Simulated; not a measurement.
## Single-point calculation, with input and output: Pt23WTe36 (part 1 of 3)

Pt23WTe36 (defect cell, 60 atoms in the cell), computed with DFT PBE, scalar-relativistic, plane waves, PAW, spin-polarised.

The structure derives from an entry of the Crystallography Open Database.

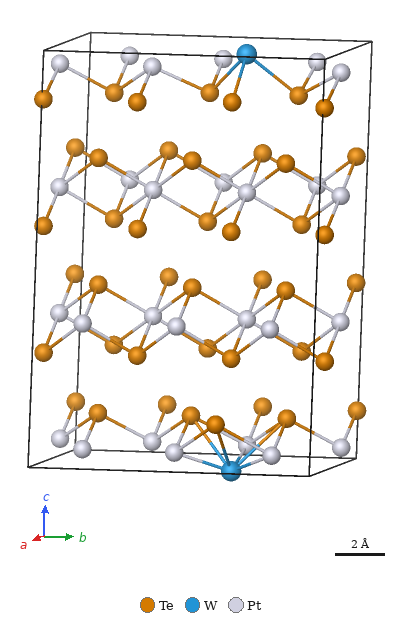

Figure 1. The structure as given in the input (ball-and-stick view of the cell of the calculation, seen slightly off an axis). An atom can appear more than once, as a periodic image.

### Summary

```csv
quantity,value
outcome,converged
electrons treated,1004
free energy,−549712.3522 eV
Fermi energy,14.188 eV
gap on the k-point mesh,none (metallic)
net moment of the cell,0.00 μB
integrated absolute moment,0.00 μB
largest force (length of the vector),0.026 eV/Å
hardware,"8 threads of Intel Xeon @ 2.50GHz (Skylake/Cascade Lake), 32 GiB of memory available, shared host"
wall time,3.5 min (CPU time 26 min)
peak memory,11 GiB
```

### Notes

The program warns: some starting moments were not kept. Spin–orbit coupling is left out, which matters for Pt and W. The k-point mesh is coarse for a cell of this size, so the results may not be converged.

### Input
```yaml
crystal:
  lattice:
    - [0.0, -6.933399, -1.0e-06]
    - [-12.009, 0.0, 0.0]
    - [0.0, 2.311133, -16.963333]
  atoms:
    - { symbol: Te, position: [0.8563014031, 0.6664734987, 0.5729947419] }
    - { symbol: Te, position: [0.3572423944, 0.8336049187, 0.5724989623] }
    - { symbol: Te, position: [0.8573422893, 0.3337445569, 0.5728413376] }
    - { symbol: Te, position: [0.3573571737, 0.4993872137, 0.5724786992] }
    - { symbol: Te, position: [0.8572584333, -0.0007945244, 0.5729062243] }
    - { symbol: Te, position: [0.3588317095, 0.1665218954, 0.5723665048] }
    - { symbol: Te, position: [0.1418958514, 0.6665351204, 0.4276317952] }
    - { symbol: Te, position: [0.640922859, 0.8327348332, 0.4265050657] }
    - { symbol: Te, position: [0.14219497, 0.3338499729, 0.4270772178] }
    - { symbol: Te, position: [0.6409727338, 0.5002734754, 0.4264945906] }
    - { symbol: Te, position: [0.1421694848, -0.0008363131, 0.4270958888] }
    - { symbol: Te, position: [0.6412435279, 0.1664341586, 0.4265932386] }
    - { symbol: Te, position: [0.9405540267, 0.6663890778, 0.8876352684], spin: 0.2 }
    - { symbol: Te, position: [0.470564156, 0.8243294965, 0.886740914], spin: 0.2 }
    - { symbol: Te, position: [0.9634135828, 0.3334083816, 0.8815799655] }
    - { symbol: Te, position: [0.4708737551, 0.5085821192, 0.8865984413], spin: 0.2 }
    - { symbol: Te, position: [0.9634769833, -0.0004392718, 0.8816610734] }
    - { symbol: Te, position: [0.4559806153, 0.1664329835, 0.8786611308] }
    - { symbol: Te, position: [0.034658725, 0.6662631406, 0.1185140906] }
    - { symbol: Te, position: [0.5385497565, 0.8370413893, 0.1152442164] }
    - { symbol: Te, position: [0.0488053635, 0.328592695, 0.1169926125] }
    - { symbol: Te, position: [0.5387226534, 0.4959309432, 0.1150893835] }
    - { symbol: Te, position: [0.0484188896, 0.0041329599, 0.1170008568] }
    - { symbol: Te, position: [0.5477696681, 0.1665657664, 0.1144986784] }
    - { symbol: Te, position: [0.7554824232, 0.6665157109, 0.2645515183] }
    - { symbol: Te, position: [0.254994102, 0.8336761176, 0.2640493972] }
    - { symbol: Te, position: [0.757749054, 0.3329836342, 0.2648989215] }
    - { symbol: Te, position: [0.2550396006, 0.4993569684, 0.2640822272] }
    - { symbol: Te, position: [0.7577502907, 5.5198e-05, 0.2648935717] }
    - { symbol: Te, position: [0.2587757157, 0.1665154519, 0.2654187982] }
    - { symbol: Te, position: [0.2421981009, 0.6665588988, 0.7349438524] }
    - { symbol: Te, position: [0.7421386787, 0.83296281, 0.7356158674] }
    - { symbol: Te, position: [0.2409513334, 0.3329575174, 0.7344636732] }
    - { symbol: Te, position: [0.7423931547, 0.5000762759, 0.7354976537] }
    - { symbol: Te, position: [0.2408573893, 4.96495e-05, 0.7345241162] }
    - { symbol: Te, position: [0.7403785761, 0.1664784394, 0.7345993106] }
    - { symbol: W, position: [0.6629251428, 0.666372498, 0.990919259], spin: 0.2 }
    - { symbol: Pt, position: [0.1516366904, 0.8333155166, 0.9539701497] }
    - { symbol: Pt, position: [0.6521224922, 0.3305566983, 0.9534391865] }
    - { symbol: Pt, position: [0.1519450602, 0.4994986992, 0.9538729775] }
    - { symbol: Pt, position: [0.6520811436, 0.0023922193, 0.953489711] }
    - { symbol: Pt, position: [0.1528768616, 0.1665093371, 0.9543051612] }
    - { symbol: Pt, position: [0.3404732995, 0.6665091942, 0.0390867555], spin: 0.2 }
    - { symbol: Pt, position: [0.8518845144, 0.8394225875, 0.0399306503], spin: 0.2 }
    - { symbol: Pt, position: [0.3503530313, 0.330254677, 0.0409747689] }
    - { symbol: Pt, position: [0.8523103945, 0.4931894565, 0.0399217286], spin: 0.2 }
    - { symbol: Pt, position: [0.3502648629, 0.0027494332, 0.0411126572] }
    - { symbol: Pt, position: [0.8534273257, 0.1664769722, 0.0411033751] }
    - { symbol: Pt, position: [0.5487423774, 0.6665375831, 0.6536169733] }
    - { symbol: Pt, position: [0.0493102984, 0.8327291618, 0.6531308327] }
    - { symbol: Pt, position: [0.5491468191, 0.3330645701, 0.6531353779] }
    - { symbol: Pt, position: [0.0494855208, 0.5002474017, 0.6530600185] }
    - { symbol: Pt, position: [0.5491298808, 4.91949e-05, 0.6531693983] }
    - { symbol: Pt, position: [0.0500932874, 0.1664811803, 0.6528256881] }
    - { symbol: Pt, position: [0.4490939696, 0.6665166547, 0.3459387072] }
    - { symbol: Pt, position: [0.9490035263, 0.8325655421, 0.3466590557] }
    - { symbol: Pt, position: [0.4506091168, 0.3331970858, 0.3465622575] }
    - { symbol: Pt, position: [0.949055298, 0.5003807354, 0.3466580349] }
    - { symbol: Pt, position: [0.4505768282, -0.0002257444, 0.3465328536] }
    - { symbol: Pt, position: [0.9505740192, 0.166490554, 0.346633467] }
magnetization:
  spin_polarized: true
basis:
  ecutwfc: 420
  fft_grid_basis: typed
kpoints:
  mp_grid: { grid: [2, 1, 1] }
hamiltonian:
  xc: pbe
  pseudopotentials: { kind: paw }
scf:
  occupations: { method: gaussian, width: 0.05 }
output:
  forces: true
  stress: false
  eigenvalues: true
  bader: true
  write_density: true
  volumetric_format: npy
  populations: true
```

Command:
```bash
dft run input.yaml --threads 8 --pin off --max-ram 16384MiB --backend cpu --events-out ev --progress --plain --runs-dir out
```

### What the program printed
```
Engine: dft, x86_64-unknown-linux-gnu
Pseudopotentials: kind: paw
Pseudopotential: Te, paw, valence charge 16, recommended cutoff 420 eV (normal), Te.paw
Pseudopotential: W, paw, valence charge 14, recommended cutoff 420 eV (normal), W.paw
Pseudopotential: Pt, paw, valence charge 18, recommended cutoff 420 eV (normal), Pt.paw
Functional definition: PBE
  parameter kappa = 0.804
  parameter beta = 0.06672455060314922
  exchange = pbe_x(kappa = kappa, mu = beta*pi^2/3)
  correlation = pbe_c(beta = beta)
Crystal: 60 atoms, lattice volume = 1412.421 Å³
Basis set: ecut = 420 eV, 27615 PW (Γ), exchange–correlation on 96×162×240 points (8 copies of the dense FFT grid, shifted against one another)
Bands: 604, of which v1, the nominal top of the filled ones, is band 502 counted from 1 (501 counted from 0)
Symmetry: 1 space group operations
Space group: P1 (ITA 1), of the structure as read, at distance tolerance 1.1e-4 Å
Magnetic group: BNS 1.1 (UNI 1), of the structure as read, at distance tolerance 1.1e-4 Å
k-points: 2
Non-local potential: Te, projectors of the file, l = 0: 2, l = 1: 2, l = 2: 2, l = 3: 2
Non-local potential: W, projectors of the file, l = 0: 3, l = 1: 2, l = 2: 2, l = 3: 1
Non-local potential: Pt, projectors of the file, l = 0: 3, l = 1: 2, l = 2: 2, l = 3: 1
PAW form: soft (Blöchl's): semilocal exchange-correlation on the pseudo side does not see the compensation charge
PAW one-centre angular grid: Te, 590 points (default); XC on 64 Gauss nodes
PAW one-centre angular grid: W, 590 points (default); XC on 64 Gauss nodes
PAW one-centre angular grid: Pt, 590 points (default); XC on 64 Gauss nodes
Initial density: superposition of atomic densities (chi_scale 0.1, normalization cell)
Starting moments: Σ|m| = 1.4 μB on 7 of 60 sites
Initial wavefunctions: pseudopotential atomic-orbital guess
Functional: x = pbe(κ = 0.804, μ = 0.2195149727645171), c = pbe(β = 0.06672455060314922)
SCF iter   1: F=—  HF=-549719.591573 eV  |F-HF|=—  |Δ(HF+E_count)|=         —  Δρ=2.79e-2 (↑2.79e-2 ↓2.75e-2)  dr2=4.28e1  dr2_m=4.81e-2  M=0.132 μB ∫|m|=0.220 μB  β_m=0.30  ethr=3.10e-3  ⟨swp⟩=6.0  Hψ=8791  notcnv=0  defer=39
Mixer restart at iter 1: flushing history
preconditioner: auto → Kerker (q_TF=auto, 2.577 Å⁻¹)  [metal: Δε(μ)=0.032 eV  Ē_g=8.684 eV  σ=0.050 eV  W_gap=0.35  n_scr=406 (ndim 8)  ℏωp=21.0 eV  f_vac=0.004  D(μ)=30.13/eV (n_scr^D=188)]
spin=Collinear: Kerker preconditioning applied to the charge; magnetization (m = ρ↑ − ρ↓) channel mixes plain (no charge-response kernel on spin).
SCF iter   2: F=—  HF=-549714.505154 eV  |F-HF|=—  |Δ(HF+E_count)|=    5.09e0  Δρ=1.70e-2 (↑1.70e-2 ↓1.67e-2)  dr2=1.59e1  dr2_m=2.46e-2  M=0.119 μB ∫|m|=0.182 μB  β_m=0.47  ethr=3.10e-3  ⟨swp⟩=2.0  Hψ=2803  notcnv=0  defer=363
SCF iter   3: F=—  HF=-549712.737598 eV  |F-HF|=—  |Δ(HF+E_count)|=    1.77e0  Δρ=5.77e-3 (↑5.77e-3 ↓5.77e-3)  dr2=4.94e0  dr2_m=3.06e-3  M=0.076 μB ∫|m|=0.104 μB  β_m=0.74  ethr=1.59e-3  ⟨swp⟩=2.0  Hψ=3084  notcnv=0  defer=378
SCF iter   4: F=—  HF=-549712.362538 eV  |F-HF|=—  |Δ(HF+E_count)|=   3.75e-1  Δρ=1.43e-3 (↑1.43e-3 ↓1.43e-3)  dr2=4.85e-1  dr2_m=2.44e-5  M=0.025 μB ∫|m|=0.033 μB  β_m=0.75  ethr=4.92e-4  ⟨swp⟩=3.0  Hψ=2824  notcnv=0  defer=368
SCF iter   5: F=—  HF=-549712.357783 eV  |F-HF|=—  |Δ(HF+E_count)|=   4.76e-3  Δρ=7.65e-4 (↑7.65e-4 ↓7.64e-4)  dr2=1.73e-1  dr2_m=2.68e-5  M=0.012 μB ∫|m|=0.021 μB  β_m=0.85  ethr=4.83e-5  ⟨swp⟩=2.2  Hψ=3313  notcnv=0  defer=368
SCF iter   6: F=—  HF=-549712.349206 eV  |F-HF|=—  |Δ(HF+E_count)|=   8.58e-3  Δρ=3.60e-4 (↑3.58e-4 ↓3.60e-4)  dr2=2.05e-2  dr2_m=7.69e-7  M=0.008 μB ∫|m|=0.010 μB  β_m=0.86  ethr=1.73e-5  ⟨swp⟩=2.0  Hψ=4086  notcnv=0  defer=368
SCF iter   7: F=—  HF=-549712.350474 eV  |F-HF|=—  |Δ(HF+E_count)|=   1.27e-3  Δρ=2.46e-4 (↑2.40e-4 ↓2.46e-4)  dr2=1.97e-2  dr2_m=5.10e-7  M=0.005 μB ∫|m|=0.006 μB  β_m=0.93  ethr=2.05e-6  ⟨swp⟩=2.0  Hψ=4327  notcnv=0  defer=368
SCF iter   8: F=—  HF=-549712.352545 eV  |F-HF|=—  |Δ(HF+E_count)|=   2.07e-3  Δρ=1.58e-4 (↑1.55e-4 ↓1.58e-4)  dr2=7.20e-3  dr2_m=6.24e-8  M=0.003 μB ∫|m|=0.004 μB  β_m=0.96  ethr=1.96e-6  ⟨swp⟩=2.0  Hψ=4328  notcnv=0  defer=368
SCF iter   9: F=—  HF=-549712.352184 eV  |F-HF|=—  |Δ(HF+E_count)|=   3.61e-4  Δρ=1.11e-4 (↑1.11e-4 ↓1.11e-4)  dr2=1.61e-3  dr2_m=1.61e-8  M=0.001 μB ∫|m|=0.001 μB  β_m=0.84  ethr=7.17e-7  ⟨swp⟩=2.0  Hψ=4054  notcnv=0  defer=368
SCF iter  10: F=—  HF=-549712.352215 eV  |F-HF|=—  |Δ(HF+E_count)|=   3.06e-5  Δρ=4.54e-5 (↑4.54e-5 ↓4.48e-5)  dr2=4.02e-4  dr2_m=1.73e-8  M=0.001 μB ∫|m|=0.001 μB  β_m=0.90  ethr=1.60e-7  ⟨swp⟩=2.0  Hψ=4060  notcnv=0  defer=368
SCF iter  11: F=—  HF=-549712.352231 eV  |F-HF|=—  |Δ(HF+E_count)|=   1.64e-5  Δρ=1.68e-5 (↑1.66e-5 ↓1.68e-5)  dr2=7.70e-5  dr2_m=4.29e-9  M=0.000 μB ∫|m|=0.001 μB  β_m=0.95  ethr=4.00e-8  ⟨swp⟩=2.0  Hψ=4334  notcnv=0  defer=368
SCF iter  12: F=—  HF=-549712.352235 eV  |F-HF|=—  |Δ(HF+E_count)|=   3.39e-6  Δρ=8.67e-6 (↑8.55e-6 ↓8.67e-6)  dr2=2.14e-5  dr2_m=2.37e-10  M=0.000 μB ∫|m|=0.000 μB  β_m=0.96  ethr=7.67e-9  ⟨swp⟩=1.5  Hψ=2418  notcnv=0  defer=368
SCF iter  13: F=—  HF=-549712.352235 eV  |F-HF|=—  |Δ(HF+E_count)|=   4.62e-7  Δρ=4.36e-6 (↑4.36e-6 ↓4.36e-6)  dr2=3.13e-6  dr2_m=7.94e-11  M=0.000 μB ∫|m|=0.000 μB  β_m=0.88  ethr=2.13e-9  ⟨swp⟩=2.0  Hψ=4054  notcnv=0  defer=368
SCF iter  14: F=—  HF=-549712.352235 eV  |F-HF|=—  |Δ(HF+E_count)|=   1.53e-7  Δρ=1.74e-6 (↑1.73e-6 ↓1.74e-6)  dr2=6.15e-7  dr2_m=2.82e-11  M=0.000 μB ∫|m|=0.000 μB  β_m=0.94  ethr=3.11e-10  ⟨swp⟩=2.0  Hψ=4278  notcnv=0  defer=368
SCF iter  15: F=—  HF=-549712.352235 eV  |F-HF|=—  |Δ(HF+E_count)|=   1.35e-8  Δρ=9.12e-7 (↑9.00e-7 ↓9.12e-7)  dr2=1.75e-7  dr2_m=5.20e-12  M=0.000 μB ∫|m|=0.000 μB  β_m=0.92  ethr=6.12e-11  ⟨swp⟩=2.0  Hψ=2682  notcnv=0  defer=368
SCF iter  16: F=—  HF=-549712.352235 eV  |F-HF|=—  |Δ(HF+E_count)|=   6.29e-9  Δρ=5.05e-7 (↑5.02e-7 ↓5.05e-7)  dr2=5.11e-8  dr2_m=1.72e-12  M=0.000 μB ∫|m|=0.000 μB  β_m=0.88  ethr=1.74e-11  ⟨swp⟩=2.0  Hψ=2672  notcnv=0  defer=368
SCF iter  17: F=-549712.352235 eV  HF=-549712.352235 eV  |F-HF|=1.11e-8  |Δ(HF+E_count)|=  6.98e-10  Δρ=2.54e-7 (↑2.53e-7 ↓2.54e-7)  dr2=1.47e-8  dr2_m=3.00e-13  M=0.000 μB ∫|m|=0.000 μB  ethr=5.09e-12  ⟨swp⟩=10.0  Hψ=13066  notcnv=0
SCF 1 converged in 17 iterations: F = -549712.352235 eV  dr2 = 1.47e-8
  greatest PAW one-centre occupation: 1.000 electrons in one spin orbital (limit 2), on the Pt atom at site 42 (counted from 0), in its partial waves of l = 0
```

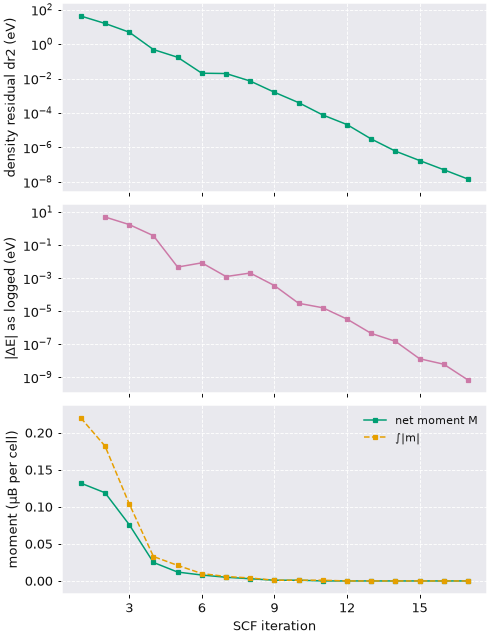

Figure 2. Convergence of the self-consistent field: density residual dr2, size of the energy change and magnetic moment against the SCF iteration. The residual falls at every step. The net moment goes from 0.1 to 0.0 μB per cell, and ∫|m| falls to zero.
